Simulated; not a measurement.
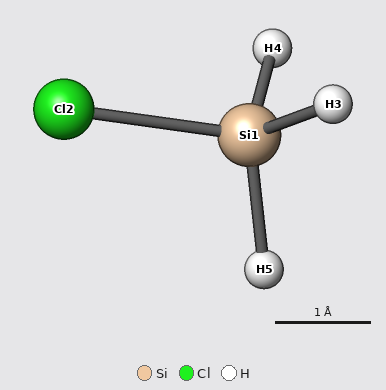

Figure 1. The input geometry (ball-and-stick view, seen at a tilt; atoms are numbered from 1 in the order of the input). Bond lengths as drawn: Cl–Si 2.07 Å and H–Si 1.48 Å.

SiH₃Cl: single-point calculation

SiH₃Cl, computed with RHF-CCSD(T), frozen core/def2-TZVPPD.

The geometry is one partner of a complex, in the basis of both. The input adds 2 ghost centres (basis functions without nuclei or electrons, not drawn) at the places of a partner molecule, so the energy is that in the basis of the pair. The geometry comes from this level: PBE0-D4/def2-TZVP.

Input file
```yaml
crystal:
  periodic: [false, false, false]
  atoms:
    - {symbol: Si, position_ang: [-0.039332, 0.250017, 1.033995]}
    - {symbol: Cl, position_ang: [-0.905332, -1.423645, 0.179479]}
    - {symbol: H, position_ang: [-0.357316, 0.219832, 2.478679]}
    - {symbol: H, position_ang: [-0.620630, 1.444982, 0.385784]}
    - {symbol: H, position_ang: [1.419945, 0.173067, 0.808722]}
basis:
  gaussian:
    orbitals: "def2-TZVPPD.json"
    ghost_atoms:
      - {symbol: Cl, position_ang: [0.563504, 0.049636, -2.855951]}
      - {symbol: H, position_ang: [-0.060941, -0.713790, -2.030606]}
correlation: {method: ccsd_t}
```

Run on 4 threads of Intel Xeon @ 2.50GHz, 31 GiB of memory available, shared host.

Run as:
```bash
dft run in.yaml --threads 4 --pin off --events-out ev --progress --plain --max-ram 9574MiB
```

Log
```
Functional definition: HF
  name "HF"
  cite "Fock, Z. Phys. 61, 126 (1930) doi:10.1007/BF01340294"
  parent pbe
  exchange = exact_x
  correlation = 0
1227 factors; integrals over basis functions are off by at most 7.6e-4 eV
mean field evaluation 1: about -20414.4022 eV, gradient 1.3e1 eV
mean field evaluation 2: about -20414.4939 eV, gradient 1.4e1 eV
mean field evaluation 4: about -20415.2994 eV, gradient 1.8e0 eV
mean field evaluation 8: about -20415.3135 eV, gradient 6.4e-2 eV
mean field evaluation 16: about -20415.0963 eV, gradient 5.1e0 eV
mean field -20415.31351918 eV, -750.2489338334 hartree, gradient 1.2e-6 eV, S^2 0.000000; 0 other end points of the search recorded, 0 dependent functions left out
10 core orbitals not correlated: weight in the atoms' cores, before any rotation towards them, 1.000 or more for the frozen orbitals, at most 0.000 for the correlated occupied ones
reference -20415.31351918 eV, -750.2489338334 hartree; 7, 7 occupied and 201, 201 virtual orbitals, 1227 factors
second order -8.78079667 eV of doubles, -0.00000000 eV of singles
cycle   1  -9.51760192 eV  change   -7.4e-1 eV  update   6.2e-2
cycle   2  -9.79281546 eV  change   -2.8e-1 eV  update   1.9e-2
cycle   3  -9.81564818 eV  change   -2.3e-2 eV  update   6.1e-3
cycle   4  -9.81191926 eV  change    3.7e-3 eV  update   1.8e-3
cycle   5  -9.81162351 eV  change    3.0e-4 eV  update   5.1e-4
cycle   6  -9.81160240 eV  change    2.1e-5 eV  update   1.6e-4
cycle   7  -9.81159290 eV  change    9.5e-6 eV  update   4.3e-5
cycle   8  -9.81160488 eV  change   -1.2e-5 eV  update   1.3e-5
perturbative correction -0.35808112 eV, -0.0131592386 hartree
Total energy: -20425.48320518 eV, -750.6226629007 hartree
```

Results in brief

| quantity | value |
| --- | --- |
| outcome | converged |
| total energy | −20425.4832 eV |
| mean-field energy | −20415.3135 eV |
| CCSD correlation | −9.8116 eV |
| (T) correction | −0.3581 eV |
| T1 diagnostic | 0.009 |
| SCF solution under orbital rotations | stable |
| wall time | 17 s (CPU time 62 s) |
| peak memory | 2.9 GiB |
